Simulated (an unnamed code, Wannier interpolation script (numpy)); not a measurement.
**MgTl: Hall response under strain**

Aim: follow the Hall conductivities of MgTl as the cell is strained.

Calculated with the unnamed code; PBE, plane waves, spinors with spin–orbit coupling; Wannier interpolation.

The database entry behind the starting cell differs from later determinations by our own check (0.1 to 0.3 % short, probably kX units), so it need not match the best structure at ambient conditions.

## (1) Starting point

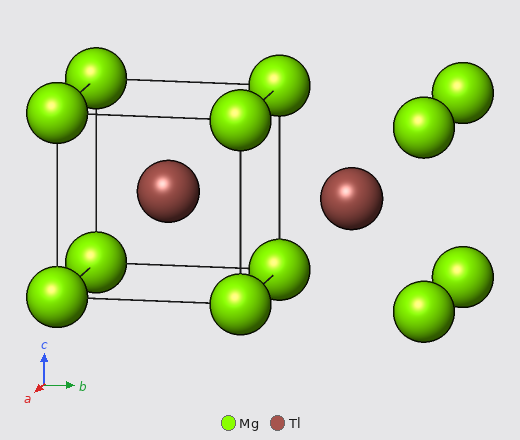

The cell as given, slightly off an axis (magnesium green, thallium brown). 1×2×1 cells are drawn. Some periodic images of atoms are drawn too.

The cell is taken from the Crystallography Open Database. 

## (2) SCF on spinors, the unnamed code

A spin Hall current needs spin–orbit coupling here, so the states are spinors from the start. The run fixes the density and the energy scale for the windows of the Wannier step. A path through the zone is solved too, as a test for the model.

input.yaml reads:

```yaml
crystal:
  lattice:
    - [3.628, 0.0, 0.0]
    - [0.0, 3.628, 0.0]
    - [0.0, 0.0, 3.628]
  atoms:
    - { symbol: Mg, position: [0.0, 0.0, 0.0] }
    - { symbol: Tl, position: [0.5, 0.5, 0.5] }
kpoints:
  mp_grid: { grid: [6, 6, 6] }
  band_path:
    path:
      - [0.0, 0.0, 0.0]
      - [0.0, 0.5, 0.0]
      - [0.5, 0.5, 0.0]
      - [0.0, 0.0, 0.0]
      - [0.5, 0.5, 0.5]
      - [0.0, 0.5, 0.0]
    npoints: 15
scf:
  occupations: { method: fermi_dirac, width: 0.05 }
  n_extra_bands: 13
  max_iter: 120
hamiltonian:
  xc: pbe
magnetization:
  noncollinear: true
  spin_orbit: true
output:
  write_bands: true
  eigenvalues: true
checkpoint:
  write: ck
```

On the command line:

```
dft run input.yaml --threads 2 --pin off --max-ram 5120MiB --backend cpu --events-out ev --progress --plain --runs-dir out
```

Numbers of over 12 decimals in the logs are rounded to 6 here.

What it wrote:

```text
scf.n_extra_bands = 13 over 23 filled bands (N_el = 23.0): the run solves 36 bands
Engine: dft, aarch64-unknown-linux-gnu
Pseudopotentials: kind: paw_fr
Pseudopotential: Mg, paw_fr, valence charge 10, recommended cutoff 420 eV (normal), Mg.paw#standard-fr
Pseudopotential: Tl, paw_fr, valence charge 13, recommended cutoff 420 eV (normal), Tl.paw#standard-fr
Functional definition: PBE
[...]
k-point 0: bands = [... 19 lower, -0.1976, 10.9356, 10.9356, 12.1536, 12.1536, 12.1536, 12.1536, 12.8744, ... 9 higher]
  k-point 1: bands = [... 19 lower, 0.1314, 8.9505, 8.9505, 11.7124, 11.7124, 12.5302, 12.5302, 13.7433, ... 9 higher]
  k-point 2: bands = [... 19 lower, 1.1058, 6.0675, 6.0675, 12.5771, 12.5771, 13.5658, 13.5658, 14.5546, ... 9 higher]
  k-point 19: bands = [... 19 lower, 5.8395, 8.1970, 8.1970, 9.4969, 9.4969, 9.4969, 9.4969, 11.4160, ... 9 higher]
[key lines of the parts left out:]
SCF converged after 6 iterations
Magnetization: |M| = 0.0000 μB,  M = (+0.0000, +0.0000, +0.0000) μB
Free energy (F): -13403.951122 eV
Fermi energy:    9.322432 eV
```

The job ended after 11 s (2 threads of Arm Neoverse V1, shared host; peak memory 0.39 GiB).

Read from the output:

| Item | Value |
| --- | --- |
| Fermi energy | 9.322 eV |

The run, held to time reversal, converged; its Fermi energy lies at 9.32 eV on this program's zero.

## (3) Overlaps and projections

Hall sums need up to millions of k-points, far too many to solve directly. Wannier functions carry the Hamiltonian from a coarse mesh to any point. States in the frozen window are kept exactly on the mesh, and the wide outer window gives the s and p orbitals states to project on.

Trial orbitals: Mg 3s, Mg 3p, Tl 6s and Tl 6p (16 spinor functions). The windows are counted from the Fermi energy of the run before: outer to 30.0 eV above it, frozen to 1.9 eV.

input.yaml, the sections that differ from step 2:

```yaml
kpoints:
  mp_grid: { grid: [6, 6, 6] }
checkpoint:
  read: ck
output:
  wannier:
    kmesh: [4, 4, 4]
    projections:
      - { species: Mg, l: s, shell: 3 }
      - { species: Mg, l: p, shell: 3 }
      - { species: Tl, l: s, shell: 6 }
      - { species: Tl, l: p, shell: 6 }
    seedname: w
    disentanglement:
      window: [-0.35, 39.33]
      frozen_window: [-0.35, 11.22]
      conv_tol: 1.0e-07
      mix: 0.5
    minimise: true
    conv_tol: 1.0e-05
    max_iter: 1500
    write_tb: true
# crystal, scf, hamiltonian, magnetization: as in step 2
```

What it wrote:

```text
Mg: the file doesn't list 3p, so it is added from the neutral free atom; the dataset's partial waves leave at most 1.8e-2 of an orbital's norm unspanned inside its sphere
[...]
Crystal: 2 atoms, lattice volume = 47.753 Å³
Basis set: ecut = 420 eV, 925 PW (Γ)
Bands: 36, of which v1, the nominal top of the filled ones, is band 23 counted from 1 (22 counted from 0)
[...]
Wannier search: line search 1 of at most 1500: gauge-dependent spread (as the search counts it) 13.1355951 Å², largest recent change 6.2e0 Å² and fall left 6.0e-2 Å² against conv_tol 1.0e-5 Å², 0 stops escaped
WARN: <dir> by an estimate from the overlaps, the levels of the selected subspace lie 0.116 eV from the frozen bands on average, midway between mesh points. Up to 0.02 eV counts as a good interpolation. More projections, another frozen window or a finer output.wannier.kmesh can bring them closer
[key lines of the parts left out:]
SCF converged after 2 iterations
Magnetization: |M| = 0.0000 μB,  M = (+0.0000, +0.0000, +0.0000) μB
Free energy (F): -13403.951122 eV
Fermi energy:    9.322435 eV
```

Elapsed: 30 s, on 2 threads; peak memory 0.62 GiB; 58 s of CPU time.

Read from the output:

- gauge-invariant spread: 22.36 Å²
- total spread: 29.38 Å²
- line searches of the spread: 35
- subspace iterations: 68
- mean miss of frozen states between mesh points: 0.1156 eV

The run warns that some states missed the solver's threshold; the test on the path below shows whether that reached the model.

## (4) Berry-phase sums

Now the model is summed over the zone. Several meshes show the convergence; the finer ones use the symmetry of the state to skip equivalent points.

A script picks the subspace from the projections, lowers the spread by a short descent, and takes spin and orbital operators from the orthonormalised projections. Pairs of states closer than 0.02 eV are damped in the spin and orbital sums (the key broadening serves the optics alone). Meshes are rounded to multiples of the Wannier mesh, and the results are averaged over the point group, which imposes its zeros and equalities. The tops of the windows are set anew from the energies on the Wannier mesh. 

berry.in reads:

```
seed = w
model = projections
fermi_energy = 9.32243
temperature = 300
threads = 2
electrons = 5
meshes = 28 28 28  56 56 56  88 88 88
reduce_mesh = true
outer_window = -0.35 37.93
frozen_window = -0.35 11.47
subspace_iterations = 15
spread_steps = 150
start = atomic
broadening = 0.2
bands_file = bands.tsv
path = 0 0 0  0 0.5 0  0.5 0.5 0  0 0 0  0.5 0.5 0.5  0 0.5 0
check_window = 1.5
```

On the command line:

```
python berry.py berry.in
```

What it wrote:

```text
Wannier interpolation of Berry-phase quantities

 bands 82, functions 16, k-points 64 (4 4 4), neighbours 6
 states in the outer window: 46 to 62; frozen: 4 to 12
 subspace: Omega_I = 21.6561 A^2 after 15 iterations; least singular value of the projections 1.92e-01; spread descent 15 steps; share on the trial orbitals 0.9744
 total spread 34.2552 A^2
   n      centre (A)                     spread (A^2)
   1    0.0000    0.0000    0.0000     2.1959
   2    0.0000    0.0000    0.0000     2.1959
   3    0.0000    0.0000    0.0000     2.0749
   4    0.0000    0.0000    0.0000     2.0749
   5    0.0000    0.0000    0.0000     2.0749
   6    0.0000    0.0000    0.0000     2.0749
[...]
sums are averaged over 96 operations of the point group (48 with time reversal)
 Fermi level of the model for 5 electrons at 300 K: 9.3669 eV (+44 meV from the typed one)

 bands on the path within 1.5 eV of the Fermi level: miss against the run's own, r.m.s. 168.3 meV, largest 540 meV (354 levels)
 model ready after 4 s

 anomalous Hall conductivity at the Fermi level (S/cm)
   mesh            T = 0: yz          zx          xy    |  T: yz          zx          xy       seconds   points summed
   28   28   28          0.0         0.0         0.0  |         0.0         0.0         0.0       5.3     21952
   56   56   56          0.0         0.0         0.0  |         0.0         0.0         0.0       2.0      7680
   88   88   88          0.0         0.0         0.0  |         0.0         0.0         0.0       5.6     23296
 mesh 28 28 28: spin Hall z:xy x:yz y:zx      12.4      12.4      12.4; orbital    1174.0    1174.0    1174.0; Nernst   0.000   0.000   0.000
 mesh 56 56 56: spin Hall z:xy x:yz y:zx      16.5      16.5      16.5; orbital    1234.1    1234.1    1234.1; Nernst   0.000   0.000   0.000
 mesh 88 88 88: spin Hall z:xy x:yz y:zx      12.6      12.6      12.6; orbital    1202.9    1202.9    1202.9; Nernst   0.000   0.000   0.000
 largest part removed by the averaging on the shifted mesh 28 28 28 (noise of model and mesh): ahc 0, shc 7, ohc 15

 at the Fermi level, T = 300 K: states below 4.998, density of states 0.608 /eV a cell
[...]
plasma energies xx yy zz (eV):    8.833    8.833    8.833
[...]
spin Hall conductivity ((hbar/e) S/cm); rows current, columns field
   x         0.0        0.0        0.0
             0.0        0.0       12.6
             0.0      -12.6        0.0
   y         0.0        0.0      -12.6
             0.0        0.0        0.0
            12.6        0.0        0.0
   z         0.0       12.6        0.0
           -12.6        0.0        0.0
             0.0        0.0        0.0
 orbital (atom-centred) Hall conductivity ((hbar/e) S/cm); rows current, columns field
   x         0.0        0.0        0.0
             0.0        0.0     1202.9
             0.0    -1202.9        0.0
   y         0.0        0.0    -1202.9
             0.0        0.0        0.0
          1202.9        0.0        0.0
   z         0.0     1202.9        0.0
         -1202.9        0.0        0.0
             0.0        0.0        0.0
[...]
done after 17 s
```

It took 17 s on 2 threads; peak memory 0.25 GiB.

The model misses the run's bands near the Fermi energy by more than 50 meV r.m.s. or 400 meV, so its sums are not taken as properties.

This step gave:

- least singular value of the projections: 0.1917
- miss along the path near the Fermi energy, r.m.s.: 0.1683 eV
- miss along the path near the Fermi energy, largest: 0.5402 eV

## (5) Self-consistent run, the unnamed code

The cell is changed (axial strain -0.040, counted from the unstrained cell), and the chain is run anew.

The cell differs from the one that the last finished run ended in (a 3.628 → 3.703 Å, b 3.628 → 3.703 Å, c 3.628 → 3.483 Å).

input.yaml, the sections that differ from step 3:

```yaml
crystal:
  lattice:
    - [3.70281199, 0.0, 0.0]
    - [0.0, 3.70281199, 0.0]
    - [0.0, 0.0, 3.48288]
  atoms:
    - { symbol: Mg, position: [0.0, 0.0, 0.0] }
    - { symbol: Tl, position: [0.5, 0.5, 0.5] }
kpoints:
  mp_grid: { grid: [6, 6, 6] }
  band_path:
    path:
      - [0.0, 0.0, 0.0]
      - [0.0, 0.5, 0.0]
      - [0.5, 0.5, 0.0]
      - [0.0, 0.0, 0.0]
      - [0.0, 0.0, 0.5]
      - [0.0, 0.5, 0.5]
    npoints: 15
output:
  write_bands: true
  eigenvalues: true
checkpoint:
  write: ck
# scf, hamiltonian, magnetization: as in step 3
```

On the command line:

```
dft run input.yaml --threads 2 --pin off --max-ram 5120MiB --backend cpu --events-out ev --progress --plain --runs-dir out
```

What it wrote:

```text
[...]
Crystal: 2 atoms, lattice volume = 47.753 Å³
Basis set: ecut = 420 eV, 955 PW (Γ)
Bands: 36, of which v1, the nominal top of the filled ones, is band 23 counted from 1 (22 counted from 0)
Symmetry: 16 space group operations + 16 with time reversal
[...]
k-points: 40 of 216
Projection manifold: j_resolved (fully-relativistic pseudo-atomic orbitals)
[...]
k-point 0: bands = [... 19 lower, -0.2011, 10.7350, 10.7350, 11.7010, 11.7010, 12.6072, 12.6072, 12.8708, ... 9 higher]
  k-point 1: bands = [... 19 lower, 0.1572, 9.6056, 9.6056, 11.3614, 11.3614, 12.1158, 12.1158, 13.1640, ... 9 higher]
  k-point 2: bands = [... 19 lower, 1.2487, 6.4956, 6.4956, 12.2956, 12.2956, 13.2511, 13.2511, 14.0018, ... 9 higher]
  k-point 39: bands = [... 19 lower, 5.8696, 8.1913, 8.1913, 9.4441, 9.4441, 9.5872, 9.5872, 11.2581, ... 9 higher]
[key lines of the parts left out:]
SCF converged after 7 iterations
Magnetization: |M| = 0.0000 μB,  M = (+0.0000, +0.0000, +0.0000) μB
Free energy (F): -13403.953102 eV
Fermi energy:    9.343662 eV
```

Wall time 12 s (2 threads); peak memory 0.42 GiB.

Read from the output:

- Fermi energy: 9.344 eV

The run, held to time reversal, converged; its Fermi energy lies at 9.34 eV on this program's zero.

## (6) The Wannier set

The Wannier step is made anew for this run.

Trial orbitals: Mg 3s, Mg 3p, Tl 6s and Tl 6p (16 spinor functions). The windows are counted from the Fermi energy of the run before: outer to 30.0 eV above it, frozen to 2.0 eV.

input.yaml, the sections that differ from step 5:

```yaml
kpoints:
  mp_grid: { grid: [6, 6, 6] }
checkpoint:
  read: ck
output:
  wannier:
    kmesh: [4, 4, 4]
    projections:
      - { species: Mg, l: s, shell: 3 }
      - { species: Mg, l: p, shell: 3 }
      - { species: Tl, l: s, shell: 6 }
      - { species: Tl, l: p, shell: 6 }
    seedname: w
    disentanglement: { window: [-0.35, 39.35], frozen_window: [-0.35, 11.3] }
# crystal, scf, hamiltonian, magnetization: as in step 5
```

What it wrote:

```text
[...]
Crystal: 2 atoms, lattice volume = 47.753 Å³
Basis set: ecut = 420 eV, 955 PW (Γ)
Bands: 36, of which v1, the nominal top of the filled ones, is band 23 counted from 1 (22 counted from 0)
Symmetry: 16 space group operations + 16 with time reversal
[...]
k-points: 40 of 216
Projection manifold: j_resolved (fully-relativistic pseudo-atomic orbitals)
[...]
k-point 0: bands = [... 19 lower, -0.2011, 10.7350, 10.7350, 11.7010, 11.7010, 12.6072, 12.6072, 12.8708, ... 9 higher]
  k-point 1: bands = [... 19 lower, 0.1572, 9.6056, 9.6056, 11.3614, 11.3614, 12.1158, 12.1158, 13.1640, ... 9 higher]
  k-point 2: bands = [... 19 lower, 1.2487, 6.4956, 6.4956, 12.2956, 12.2956, 13.2511, 13.2511, 14.0018, ... 9 higher]
  k-point 39: bands = [... 19 lower, 5.8696, 8.1913, 8.1913, 9.4441, 9.4441, 9.5872, 9.5872, 11.2581, ... 9 higher]
[key lines of the parts left out:]
SCF converged after 2 iterations
Magnetization: |M| = 0.0000 μB,  M = (+0.0000, +0.0000, +0.0000) μB
Free energy (F): -13403.953102 eV
Fermi energy:    9.343668 eV
```

Wall time 43 s (2 threads); peak memory 0.62 GiB.

The run warns that some states missed the solver's threshold; the test on the path below shows whether that reached the model.

The run wrote the overlaps, projections and energies for the next step.

## (7) Berry-phase sums

The script again builds its own model from the overlaps and sums it.

berry.in reads:

```
seed = w
model = projections
fermi_energy = 9.34366
temperature = 300
threads = 2
electrons = 5
meshes = 28 28 28  56 56 56  88 88 88
reduce_mesh = true
outer_window = -0.35 36.69
frozen_window = -0.35 11.55
subspace_iterations = 15
spread_steps = 150
start = atomic
broadening = 0.05
bands_file = bands.tsv
path = 0 0 0  0 0.5 0  0.5 0.5 0  0 0 0  0 0 0.5  0 0.5 0.5
check_window = 1.5
```

On the command line:

```
python berry.py berry.in
```

What it wrote:

```text
Wannier interpolation of Berry-phase quantities

 bands 80, functions 16, k-points 64 (4 4 4), neighbours 6
 states in the outer window: 44 to 60; frozen: 4 to 12
 subspace: Omega_I = 22.2135 A^2 after 15 iterations; least singular value of the projections 1.81e-01; spread descent 15 steps; share on the trial orbitals 0.9771
 total spread 34.9681 A^2
   n      centre (A)                     spread (A^2)
   1    0.0000    0.0000    0.0000     2.2541
   2    0.0000    0.0000    0.0000     2.2541
   3    0.0000    0.0000    0.0000     2.1135
   4    0.0000    0.0000    0.0000     2.1135
   5    0.0000    0.0000    0.0000     2.1805
   6    0.0000    0.0000    0.0000     2.1805
[...]
sums are averaged over 32 operations of the point group (16 with time reversal)
 Fermi level of the model for 5 electrons at 300 K: 9.3536 eV (+10 meV from the typed one)

 bands on the path within 1.5 eV of the Fermi level: miss against the run's own, r.m.s. 160.7 meV, largest 500 meV (216 levels)
 model ready after 5 s

 anomalous Hall conductivity at the Fermi level (S/cm)
   mesh            T = 0: yz          zx          xy    |  T: yz          zx          xy       seconds   points summed
   28   28   28          0.0         0.0         0.0  |         0.0         0.0         0.0       5.2     21952
   56   56   56          0.0         0.0         0.0  |         0.0         0.0         0.0       4.5     18432
   88   88   88          0.0         0.0         0.0  |         0.0         0.0         0.0      14.3     59904
 mesh 28 28 28: spin Hall z:xy x:yz y:zx      76.8     -32.1      -8.3; orbital    1185.8     829.5    1334.5; Nernst   0.000   0.000   0.000
 mesh 56 56 56: spin Hall z:xy x:yz y:zx      74.0     -27.4       0.5; orbital    1203.4     838.9    1387.8; Nernst   0.000   0.000   0.000
 mesh 88 88 88: spin Hall z:xy x:yz y:zx      71.5     -28.0      -0.2; orbital    1203.6     846.0    1397.0; Nernst   0.000   0.000   0.000
 largest part removed by the averaging on the shifted mesh 28 28 28 (noise of model and mesh): ahc 0, shc 6, ohc 17

 at the Fermi level, T = 300 K: states below 4.999, density of states 0.635 /eV a cell
[...]
plasma energies xx yy zz (eV):    9.113    9.113    8.724
[...]
spin Hall conductivity ((hbar/e) S/cm); rows current, columns field
   x         0.0        0.0        0.0
             0.0        0.0      -28.0
             0.0        0.2        0.0
   y         0.0        0.0       28.0
             0.0        0.0        0.0
            -0.2        0.0        0.0
   z         0.0       71.5        0.0
           -71.5        0.0        0.0
             0.0        0.0        0.0
 orbital (atom-centred) Hall conductivity ((hbar/e) S/cm); rows current, columns field
   x         0.0        0.0        0.0
             0.0        0.0      846.0
             0.0    -1397.0        0.0
   y         0.0        0.0     -846.0
             0.0        0.0        0.0
          1397.0        0.0        0.0
   z         0.0     1203.6        0.0
         -1203.6        0.0        0.0
             0.0        0.0        0.0
[...]
done after 29 s
```

Elapsed: 30 s, on 2 threads; peak memory 0.24 GiB; 56 s of CPU time.

The model misses the run's bands near the Fermi energy by more than 50 meV r.m.s. or 400 meV, so its sums are not taken as properties.

This step gave:

```yaml
least_singular_value_of_the_projections: 0.1813
miss_along_the_path_near_the_fermi_energy_r_m_s: 0.1607 eV
miss_along_the_path_near_the_fermi_energy_largest: 0.5001 eV
```

## (8) The state with spin–orbit coupling, the unnamed code

The cell is changed (volume strain -0.060, counted from the unstrained cell), and the chain is run anew.

The cell differs from the one that the last finished run ended in (a 3.703 → 3.554 Å, b 3.703 → 3.554 Å, c 3.483 → 3.554 Å).

input.yaml, the sections that differ from step 6:

```yaml
crystal:
  lattice:
    - [3.5539384, 0.0, 0.0]
    - [0.0, 3.5539384, 0.0]
    - [0.0, 0.0, 3.5539384]
  atoms:
    - { symbol: Mg, position: [0.0, 0.0, 0.0] }
    - { symbol: Tl, position: [0.5, 0.5, 0.5] }
kpoints:
  mp_grid: { grid: [6, 6, 6] }
  band_path:
    path:
      - [0.0, 0.0, 0.0]
      - [0.0, 0.5, 0.0]
      - [0.5, 0.5, 0.0]
      - [0.0, 0.0, 0.0]
      - [0.5, 0.5, 0.5]
      - [0.0, 0.5, 0.0]
    npoints: 15
output:
  write_bands: true
  eigenvalues: true
checkpoint:
  write: ck
# scf, hamiltonian, magnetization: as in step 6
```

On the command line:

```
dft run input.yaml --threads 2 --pin off --max-ram 5120MiB --backend cpu --events-out ev --progress --plain --runs-dir out
```

What it wrote:

```text
[...]
Crystal: 2 atoms, lattice volume = 44.888 Å³
Basis set: ecut = 420 eV, 895 PW (Γ)
Bands: 36, of which v1, the nominal top of the filled ones, is band 23 counted from 1 (22 counted from 0)
Symmetry: 48 space group operations + 48 with time reversal
[...]
k-points: 20 of 216
Projection manifold: j_resolved (fully-relativistic pseudo-atomic orbitals)
[...]
k-point 0: bands = [... 19 lower, 0.2133, 11.7913, 11.7913, 13.0517, 13.0517, 13.0517, 13.0517, 14.2330, ... 9 higher]
  k-point 1: bands = [... 19 lower, 0.5636, 9.7783, 9.7783, 12.6127, 12.6127, 13.4491, 13.4491, 14.9739, ... 9 higher]
  k-point 2: bands = [... 19 lower, 1.6143, 6.7458, 6.7458, 13.5206, 13.5206, 14.5328, 14.5328, 15.7868, ... 9 higher]
  k-point 19: bands = [... 19 lower, 6.8213, 8.8588, 8.8588, 10.2124, 10.2124, 10.2124, 10.2124, 12.3162, ... 9 higher]
[key lines of the parts left out:]
SCF converged after 6 iterations
Magnetization: |M| = 0.0000 μB,  M = (+0.0000, +0.0000, +0.0000) μB
Free energy (F): -13403.898806 eV
Fermi energy:    10.169422 eV
```

Elapsed: 9 s, on 2 threads; peak memory 0.38 GiB.

Numbers from this step:

| Quantity | Value |
| --- | --- |
| Fermi energy | 10.17 eV |

The run, held to time reversal, converged; its Fermi energy lies at 10.17 eV on this program's zero.

[end of part 1 of 2]

[Logs and program files are shortened in this print: banners, set-up blocks, solver, clock and traceback lines can be left out without a mark of their own.]

[Logs are printed without paths, hosts, clocks, repeated set-up lines and the standing remarks that a program may print on its own settings, such as how far it seeks lower states.]

[Hosts, paths, dates, database ids (printed as entryN), source tags and the programs' standing remarks are cut or masked in the printed files.]

[Where a cell is said to come from a database of computed structures, the database is the Materials Project.]

[Lattice constants of own cells that a recipe calls measured were typed without a cited source.]
